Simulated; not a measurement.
# Cl₂H₂MoO₃: a few steps of dynamics

Aim: follow Cl₂H₂MoO₃ for 20 steps with a Nosé-Hoover thermostat (300 K) and see how far bonds stretch and how energy moves between motion and potential.

The runs use an electronic-structure code, Gaussian basis; BLYP/def2-SVP with D4 dispersion.

2 further runs of the same task are left out: 2 for a known fault of the program. Runs told in other sessions of the task aren't counted.

## 1. The relaxed structure

The structure was relaxed beforehand with PBE0-D4 in a triple-zeta def2 set. Mo takes the def2 core potential; no spin-orbit term is included.

SMILES `[O]=[Mo]([OH])([OH])([Cl])[Cl]`, 8 atoms, charge 0, spin multiplicity 1.

Atoms are counted from 1 here; the program's logs count them from 0.

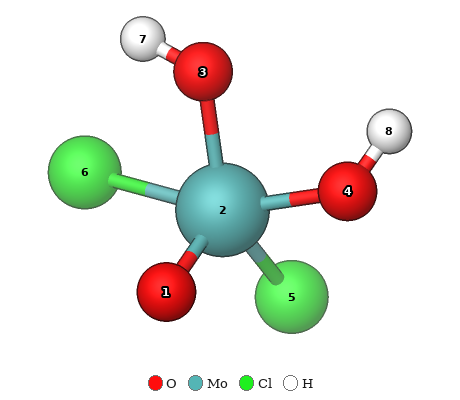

The geometry (oxygen red, molybdenum teal, chlorine green, hydrogen white); atoms are numbered from 1 in the order of the file.

## 2. Dynamics

File in.yaml:

```yaml
crystal:
  periodic: [false, false, false]
  atoms:
    - {symbol: O, position_ang: [-1.592278, -0.684839, 0.989274]}
    - {symbol: Mo, position_ang: [-0.438604, 0.060875, 0.079624]}
    - {symbol: O, position_ang: [1.328188, -0.490706, 0.520971]}
    - {symbol: O, position_ang: [-0.208570, -1.144697, -1.305158]}
    - {symbol: Cl, position_ang: [-1.444420, 1.600736, -1.254766]}
    - {symbol: Cl, position_ang: [0.094105, 1.806326, 1.524569]}
    - {symbol: H, position_ang: [1.758062, 0.007853, 1.222406]}
    - {symbol: H, position_ang: [0.595618, -1.212548, -1.832619]}
basis:
  gaussian: {orbitals: def2-SVP}
hamiltonian: {xc: {name: BLYP}, dispersion: d4}
md: {timestep: 2 fs, n_steps: 20, ensemble: nvt_nose_hoover, temperature: 300, initial_velocities: maxwell_boltzmann, seed: 498}
```

Started as:

```
$ dft run in.yaml --threads 4 --pin off --events-out ev --progress --plain --max-ram 11315MiB
```

Standard output:

```text
Functional definition: BLYP
  name "BLYP"
  cite "Becke, Phys. Rev. A 38, 3098 (1988) doi:10.1103/PhysRevA.38.3098"
  cite "Lee, Yang & Parr, Phys. Rev. B 37, 785 (1988) doi:10.1103/PhysRevB.37.785"
  parameter beta = 0.0042
  parameter a = 0.04918
  parameter b = 0.132
  parameter c = 0.2533
  parameter d = 0.349
  exchange = b88_x(beta = beta)
  correlation = lyp_c(a = a, b = b, c = c, d = d)
1238 factors; their error is unknown
mean field evaluation 1: about -33045.0707 eV, gradient 1.1e2 eV
mean field evaluation 2: about -32691.2880 eV, gradient 3.6e2 eV
mean field evaluation 4: about -33048.5608 eV, gradient 9.9e1 eV
mean field evaluation 8: about -33066.1914 eV, gradient 3.7e0 eV
mean field evaluation 16: about -33066.1638 eV, gradient 2.1e-2 eV
mean field -33066.16380015 eV, -1215.1591066046 hartree, gradient 1.5e-5 eV, S^2 0.000000; 0 other end points of the search recorded, 0 dependent functions left out
the calculation of the forces begins
reference -33066.16421712 eV, -1215.1591219281 hartree; 37, 37 occupied and 82, 82 virtual orbitals, 1238 factors
md step     0: t =     0.00 fs  T =   300.0 K  F+E_penalty+E_count = -33066.76287204 eV  E_kin = 0.232668 eV  conserved = -33066.53020404 eV  (36 SCF iters)
these checks for a lower state are left out or cut short: starts, cluster_reference, orbital_swaps, neighbouring_geometries, increment
1238 factors; their error is unknown
mean field -33066.12173571 eV, -1215.1575607649 hartree, gradient 9.0e-6 eV, S^2 0.000000; 0 other end points of the search recorded, 0 dependent functions left out
the calculation of the forces begins
reference -33066.12215254 eV, -1215.1575760832 hartree; 37, 37 occupied and 82, 82 virtual orbitals, 1238 factors
md step     1: t =     2.00 fs  T =   276.7 K  F+E_penalty+E_count = -33066.72026500 eV  E_kin = 0.214604 eV  conserved = -33066.50566308 eV  (36 SCF iters, 15 dispersion substeps)
these checks for a lower state are left out or cut short: starts, cluster_reference, orbital_swaps, neighbouring_geometries, increment
1238 factors; their error is unknown
mean field evaluation 32: about -33066.1844 eV, gradient 4.3e0 eV
mean field -33066.17127602 eV, -1215.1593813379 hartree, gradient 1.1e-5 eV, S^2 0.000000; 0 other end points of the search recorded, 0 dependent functions left out
the calculation of the forces begins
reference -33066.17169318 eV, -1215.1593966683 hartree; 37, 37 occupied and 82, 82 virtual orbitals, 1238 factors
md step     2: t =     4.00 fs  T =   321.7 K  F+E_penalty+E_count = -33066.76728408 eV  E_kin = 0.249531 eV  conserved = -33066.51776550 eV  (36 SCF iters, 15 dispersion substeps)
these checks for a lower state are left out or cut short: starts, cluster_reference, orbital_swaps, neighbouring_geometries, increment
1238 factors; their error is unknown
mean field -33066.17076352 eV, -1215.1593625037 hartree, gradient 9.8e-6 eV, S^2 0.000000; 0 other end points of the search recorded, 0 dependent functions left out
the calculation of the forces begins
reference -33066.17118113 eV, -1215.1593778506 hartree; 37, 37 occupied and 82, 82 virtual orbitals, 1238 factors
md step     3: t =     6.00 fs  T =   329.4 K  F+E_penalty+E_count = -33066.76452260 eV  E_kin = 0.255480 eV  conserved = -33066.50905545 eV  (37 SCF iters, 15 dispersion substeps)
these checks for a lower state are left out or cut short: starts, cluster_reference, orbital_swaps, neighbouring_geometries, increment
1238 factors; their error is unknown
mean field -33066.23416047 eV, -1215.1616922989 hartree, gradient 1.2e-5 eV, S^2 0.000000; 0 other end points of the search recorded, 0 dependent functions left out
the calculation of the forces begins
reference -33066.23457857 eV, -1215.1617076637 hartree; 37, 37 occupied and 82, 82 virtual orbitals, 1238 factors
md step     4: t =     8.00 fs  T =   383.1 K  F+E_penalty+E_count = -33066.82551477 eV  E_kin = 0.297134 eV  conserved = -33066.52836701 eV  (35 SCF iters, 15 dispersion substeps)
these checks for a lower state are left out or cut short: starts, cluster_reference, orbital_swaps, neighbouring_geometries, increment
1238 factors; their error is unknown
mean field -33066.18761855 eV, -1215.1599819146 hartree, gradient 1.3e-5 eV, S^2 0.000000; 0 other end points of the search recorded, 0 dependent functions left out
the calculation of the forces begins
reference -33066.18803719 eV, -1215.1599972995 hartree; 37, 37 occupied and 82, 82 virtual orbitals, 1238 factors
md step     5: t =    10.00 fs  T =   358.3 K  F+E_penalty+E_count = -33066.77557650 eV  E_kin = 0.277918 eV  conserved = -33066.49756234 eV  (37 SCF iters, 15 dispersion substeps)
these checks for a lower state are left out or cut short: starts, cluster_reference, orbital_swaps, neighbouring_geometries, increment
1238 factors; their error is unknown
mean field evaluation 64: about -33066.2186 eV, gradient 1.1e-3 eV
mean field -33066.21861074 eV, -1215.1611208567 hartree, gradient 1.3e-5 eV, S^2 0.000000; 0 other end points of the search recorded, 0 dependent functions left out
the calculation of the forces begins
reference -33066.21903010 eV, -1215.1611362680 hartree; 37, 37 occupied and 82, 82 virtual orbitals, 1238 factors
md step     6: t =    12.00 fs  T =   367.4 K  F+E_penalty+E_count = -33066.80188667 eV  E_kin = 0.284933 eV  conserved = -33066.51672972 eV  (37 SCF iters, 15 dispersion substeps)
these checks for a lower state are left out or cut short: starts, cluster_reference, orbital_swaps, neighbouring_geometries, increment
1238 factors; their error is unknown
mean field -33066.15672002 eV, -1215.1588464146 hartree, gradient 1.4e-5 eV, S^2 0.000000; 0 other end points of the search recorded, 0 dependent functions left out
the calculation of the forces begins
reference -33066.15713992 eV, -1215.1588618459 hartree; 37, 37 occupied and 82, 82 virtual orbitals, 1238 factors
md step     7: t =    14.00 fs  T =   298.9 K  F+E_penalty+E_count = -33066.73665017 eV  E_kin = 0.231785 eV  conserved = -33066.50448416 eV  (37 SCF iters, 15 dispersion substeps)
these checks for a lower state are left out or cut short: starts, cluster_reference, orbital_swaps, neighbouring_geometries, increment
1238 factors; their error is unknown
mean field -33066.16550506 eV, -1215.1591692589 hartree, gradient 1.2e-5 eV, S^2 0.000000; 0 other end points of the search recorded, 0 dependent functions left out
the calculation of the forces begins
reference -33066.16592528 eV, -1215.1591847019 hartree; 37, 37 occupied and 82, 82 virtual orbitals, 1238 factors
md step     8: t =    16.00 fs  T =   287.7 K  F+E_penalty+E_count = -33066.74316988 eV  E_kin = 0.223105 eV  conserved = -33066.51954088 eV  (38 SCF iters, 15 dispersion substeps)
these checks for a lower state are left out or cut short: starts, cluster_reference, orbital_swaps, neighbouring_geometries, increment
1238 factors; their error is unknown
mean field -33066.08515815 eV, -1215.1562165644 hartree, gradient 9.4e-6 eV, S^2 0.000000; 0 other end points of the search recorded, 0 dependent functions left out
the calculation of the forces begins
reference -33066.08557846 eV, -1215.1562320106 hartree; 37, 37 occupied and 82, 82 virtual orbitals, 1238 factors
md step     9: t =    18.00 fs  T =   221.3 K  F+E_penalty+E_count = -33066.66073111 eV  E_kin = 0.171650 eV  conserved = -33066.48844202 eV  (37 SCF iters, 15 dispersion substeps)
these checks for a lower state are left out or cut short: starts, cluster_reference, orbital_swaps, neighbouring_geometries, increment
1238 factors; their error is unknown
mean field -33066.12220457 eV, -1215.1575779954 hartree, gradient 1.6e-5 eV, S^2 0.000000; 0 other end points of the search recorded, 0 dependent functions left out
the calculation of the forces begins
reference -33066.12262495 eV, -1215.1575934441 hartree; 37, 37 occupied and 82, 82 virtual orbitals, 1238 factors
md step    10: t =    20.00 fs  T =   232.3 K  F+E_penalty+E_count = -33066.69503704 eV  E_kin = 0.180124 eV  conserved = -33066.51420398 eV  (37 SCF iters, 15 dispersion substeps)
these checks for a lower state are left out or cut short: starts, cluster_reference, orbital_swaps, neighbouring_geometries, increment
1238 factors; their error is unknown
mean field evaluation 96: about -33066.1358 eV, gradient 2.8e-2 eV
mean field -33066.08483992 eV, -1215.1562048699 hartree, gradient 1.7e-5 eV, S^2 0.000000; 0 other end points of the search recorded, 0 dependent functions left out
the calculation of the forces begins
reference -33066.08526013 eV, -1215.1562203120 hartree; 37, 37 occupied and 82, 82 virtual orbitals, 1238 factors
md step    11: t =    22.00 fs  T =   198.5 K  F+E_penalty+E_count = -33066.65656188 eV  E_kin = 0.153955 eV  conserved = -33066.50186311 eV  (37 SCF iters, 15 dispersion substeps)
these checks for a lower state are left out or cut short: starts, cluster_reference, orbital_swaps, neighbouring_geometries, increment
1238 factors; their error is unknown
mean field -33066.12165289 eV, -1215.1575577214 hartree, gradient 1.4e-5 eV, S^2 0.000000; 0 other end points of the search recorded, 0 dependent functions left out
the calculation of the forces begins
reference -33066.12207266 eV, -1215.1575731476 hartree; 37, 37 occupied and 82, 82 virtual orbitals, 1238 factors
md step    12: t =    24.00 fs  T =   233.0 K  F+E_penalty+E_count = -33066.69373789 eV  E_kin = 0.180728 eV  conserved = -33066.51227448 eV  (37 SCF iters, 15 dispersion substeps)
these checks for a lower state are left out or cut short: starts, cluster_reference, orbital_swaps, neighbouring_geometries, increment
1238 factors; their error is unknown
mean field -33066.08162132 eV, -1215.1560865885 hartree, gradient 1.3e-5 eV, S^2 0.000000; 0 other end points of the search recorded, 0 dependent functions left out
the calculation of the forces begins
reference -33066.08204042 eV, -1215.1561019902 hartree; 37, 37 occupied and 82, 82 virtual orbitals, 1238 factors
md step    13: t =    26.00 fs  T =   209.3 K  F+E_penalty+E_count = -33066.65448290 eV  E_kin = 0.162330 eV  conserved = -33066.49145897 eV  (37 SCF iters, 15 dispersion substeps)
these checks for a lower state are left out or cut short: starts, cluster_reference, orbital_swaps, neighbouring_geometries, increment
1238 factors; their error is unknown
mean field -33066.12051080 eV, -1215.1575157505 hartree, gradient 1.3e-5 eV, S^2 0.000000; 0 other end points of the search recorded, 0 dependent functions left out
the calculation of the forces begins
reference -33066.12092940 eV, -1215.1575311337 hartree; 37, 37 occupied and 82, 82 virtual orbitals, 1238 factors
md step    14: t =    28.00 fs  T =   225.1 K  F+E_penalty+E_count = -33066.69329381 eV  E_kin = 0.174568 eV  conserved = -33066.51811201 eV  (36 SCF iters, 15 dispersion substeps)
these checks for a lower state are left out or cut short: starts, cluster_reference, orbital_swaps, neighbouring_geometries, increment
1238 factors; their error is unknown
mean field evaluation 128: about -33066.0723 eV, gradient 1.4e-5 eV
mean field -33066.07225827 eV, -1215.1557425026 hartree, gradient 1.4e-5 eV, S^2 0.000000; 0 other end points of the search recorded, 0 dependent functions left out
the calculation of the forces begins
reference -33066.07267642 eV, -1215.1557578695 hartree; 37, 37 occupied and 82, 82 virtual orbitals, 1238 factors
md step    15: t =    30.00 fs  T =   180.3 K  F+E_penalty+E_count = -33066.64581482 eV  E_kin = 0.139838 eV  conserved = -33066.50547189 eV  (37 SCF iters, 15 dispersion substeps)
these checks for a lower state are left out or cut short: starts, cluster_reference, orbital_swaps, neighbouring_geometries, increment
1238 factors; their error is unknown
mean field -33066.06427997 eV, -1215.1554493056 hartree, gradient 1.2e-5 eV, S^2 0.000000; 0 other end points of the search recorded, 0 dependent functions left out
the calculation of the forces begins
reference -33066.06469767 eV, -1215.1554646556 hartree; 37, 37 occupied and 82, 82 virtual orbitals, 1238 factors
md step    16: t =    32.00 fs  T =   169.7 K  F+E_penalty+E_count = -33066.63951871 eV  E_kin = 0.131640 eV  conserved = -33066.50751006 eV  (37 SCF iters, 15 dispersion substeps)
these checks for a lower state are left out or cut short: starts, cluster_reference, orbital_swaps, neighbouring_geometries, increment
1238 factors; their error is unknown
mean field -33066.02947307 eV, -1215.1541701756 hartree, gradient 1.0e-5 eV, S^2 0.000000; 0 other end points of the search recorded, 0 dependent functions left out
the calculation of the forces begins
reference -33066.02989033 eV, -1215.1541855098 hartree; 37, 37 occupied and 82, 82 virtual orbitals, 1238 factors
md step    17: t =    34.00 fs  T =   133.7 K  F+E_penalty+E_count = -33066.60616847 eV  E_kin = 0.103724 eV  conserved = -33066.50223608 eV  (37 SCF iters, 15 dispersion substeps)
these checks for a lower state are left out or cut short: starts, cluster_reference, orbital_swaps, neighbouring_geometries, increment
1238 factors; their error is unknown
mean field -33066.05128972 eV, -1215.1549719227 hartree, gradient 1.2e-5 eV, S^2 0.000000; 0 other end points of the search recorded, 0 dependent functions left out
the calculation of the forces begins
reference -33066.05170706 eV, -1215.1549872597 hartree; 37, 37 occupied and 82, 82 virtual orbitals, 1238 factors
md step    18: t =    36.00 fs  T =   140.6 K  F+E_penalty+E_count = -33066.62795966 eV  E_kin = 0.109033 eV  conserved = -33066.51891193 eV  (37 SCF iters, 15 dispersion substeps)
these checks for a lower state are left out or cut short: starts, cluster_reference, orbital_swaps, neighbouring_geometries, increment
1238 factors; their error is unknown
mean field -33066.04934844 eV, -1215.1549005820 hartree, gradient 1.3e-5 eV, S^2 0.000000; 0 other end points of the search recorded, 0 dependent functions left out
the calculation of the forces begins
reference -33066.04976617 eV, -1215.1549159333 hartree; 37, 37 occupied and 82, 82 virtual orbitals, 1238 factors
1238 factors; their error is unknown
mean field evaluation 160: about -33044.4105 eV, gradient 1.1e2 eV
mean field -33066.04934844 eV, -1215.1549005820 hartree, gradient 1.7e-5 eV, S^2 0.000000; 1 other end points of the search recorded, 0 dependent functions left out
the calculation of the forces begins
reference -33066.04976617 eV, -1215.1549159333 hartree; 37, 37 occupied and 82, 82 virtual orbitals, 1238 factors
md step    19: t =    38.00 fs  T =   148.9 K  F+E_penalty+E_count = -33066.62580739 eV  E_kin = 0.115502 eV  conserved = -33066.51054406 eV  (36 SCF iters, 15 dispersion substeps)
these checks for a lower state are left out or cut short: starts, cluster_reference, orbital_swaps, neighbouring_geometries, increment
1238 factors; their error is unknown
mean field -33066.06605314 eV, -1215.1555144684 hartree, gradient 1.1e-5 eV, S^2 0.000000; 0 other end points of the search recorded, 0 dependent functions left out
the calculation of the forces begins
reference -33066.06647124 eV, -1215.1555298332 hartree; 37, 37 occupied and 82, 82 virtual orbitals, 1238 factors
1238 factors; their error is unknown
mean field evaluation 192: about -33066.0661 eV, gradient 1.5e-5 eV
mean field -33066.06605314 eV, -1215.1555144684 hartree, gradient 1.5e-5 eV, S^2 0.000000; 1 other end points of the search recorded, 0 dependent functions left out
the calculation of the forces begins
reference -33066.06647124 eV, -1215.1555298332 hartree; 37, 37 occupied and 82, 82 virtual orbitals, 1238 factors
md step    20: t =    40.00 fs  T =   174.5 K  F+E_penalty+E_count = -33066.64285572 eV  E_kin = 0.135367 eV  conserved = -33066.50806311 eV  (36 SCF iters, 15 dispersion substeps)
Total energy: -33066.64327382 eV, -1215.1767269370 hartree
Atom 0 at    -1.680872    -0.569982     0.918708 Å, force    -0.716113    -0.902519     0.915152 eV/Å
Atom 1 at    -0.394990     0.051769     0.078009 Å, force    -0.038127     1.810597    -0.578768 eV/Å
Atom 2 at     1.343155    -0.591384     0.567299 Å, force    -0.529712    -0.588909    -1.036135 eV/Å
Atom 3 at    -0.238814    -1.109462    -1.388281 Å, force     1.375422    -0.264754    -0.715743 eV/Å
Atom 4 at    -1.570853     1.536438    -1.339721 Å, force     0.458538     0.174811     0.351906 eV/Å
Atom 5 at     0.150096     1.873717     1.661503 Å, force    -0.160346    -0.687964    -0.781414 eV/Å
Atom 6 at     1.703588    -0.167664     1.337632 Å, force     0.716374     0.621672     1.275536 eV/Å
Atom 7 at     0.624555    -1.063333    -1.918111 Å, force    -1.106036    -0.162934     0.569466 eV/Å
Dipole moment:     0.538210    -0.232762    -0.253955 e Å
```

Run time: 36 s. Hardware: 4 threads of Arm Neoverse V2, shared host.

## 3. The trajectory

Step by step, with energies from the first frame:

```tsv
time (fs)	T (K)	potential (meV)	conserved (meV)	Mo2–Cl6 (Å)
0.0	300	0.0	0.00	2.328
2.0	277	42.6	24.54	2.338
4.0	322	-4.4	12.44	2.349
6.0	329	-1.7	21.15	2.360
8.0	383	-62.6	1.84	2.371
10.0	358	-12.7	32.64	2.383
12.0	367	-39.0	13.47	2.394
14.0	299	26.2	25.72	2.404
16.0	288	19.7	10.66	2.415
18.0	221	102.1	41.76	2.425
20.0	232	67.8	16.00	2.434
22.0	199	106.3	28.34	2.442
24.0	233	69.1	17.93	2.450
26.0	209	108.4	38.75	2.457
28.0	225	69.6	12.09	2.464
30.0	180	117.1	24.73	2.469
32.0	170	123.4	22.69	2.473
34.0	134	156.7	27.97	2.475
36.0	141	134.9	11.29	2.476
38.0	149	137.1	19.66	2.476
40.0	175	120.0	22.14	2.475
```

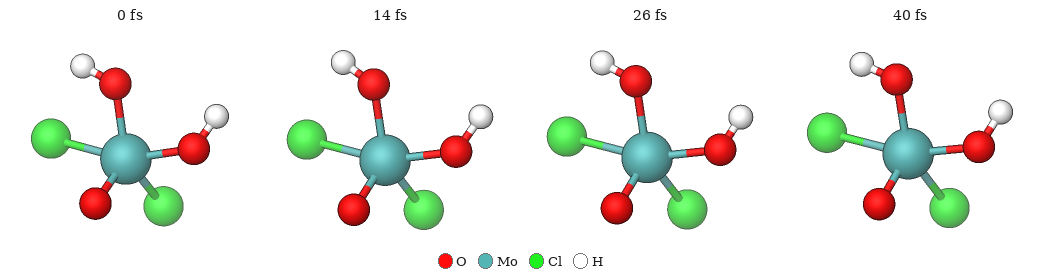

Four frames; sticks are those of the first frame.

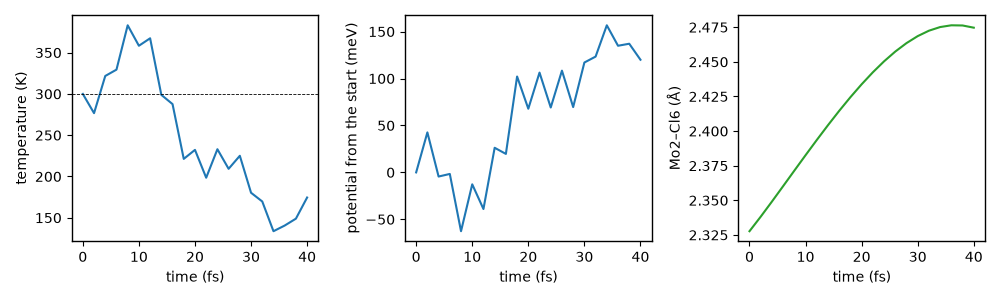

Temperature (the set value dashed), potential energy and the bond that swings most.

Positions (Å) and forces (eV/Å) at 40.0 fs:

```xyz
8

O    -1.681   -0.570    0.919   -0.716   -0.903    0.915
Mo   -0.395    0.052    0.078   -0.038    1.811   -0.579
O     1.343   -0.591    0.567   -0.530   -0.589   -1.036
O    -0.239   -1.109   -1.388    1.375   -0.265   -0.716
Cl   -1.571    1.536   -1.340    0.459    0.175    0.352
Cl    0.150    1.874    1.662   -0.160   -0.688   -0.781
H     1.704   -0.168    1.338    0.716    0.622    1.276
H     0.625   -1.063   -1.918   -1.106   -0.163    0.569
```

## 4. Outcome

| quantity | value |
| --- | --- |
| length | 20 steps of 2.0 fs |
| temperature, first and last frame | 300, 175 K |
| temperature, second half | mean 186 K, from 134 to 233 K |
| swing of the potential | 219 meV |
| largest change of the conserved energy | 41.76 meV |
| range of Mo2–Cl6 | 2.328 to 2.476 Å |

The temperature starts at 300 K and ranges from 134 to 383 K; in so small a system it swings widely. The conserved energy moves by 41.76 meV, 19.0 % of the potential's swing: the step is long for the fastest motion. Mo2–Cl6 swings most, by 0.15 Å; no bond breaks. A run of 40 fs gives no averages.
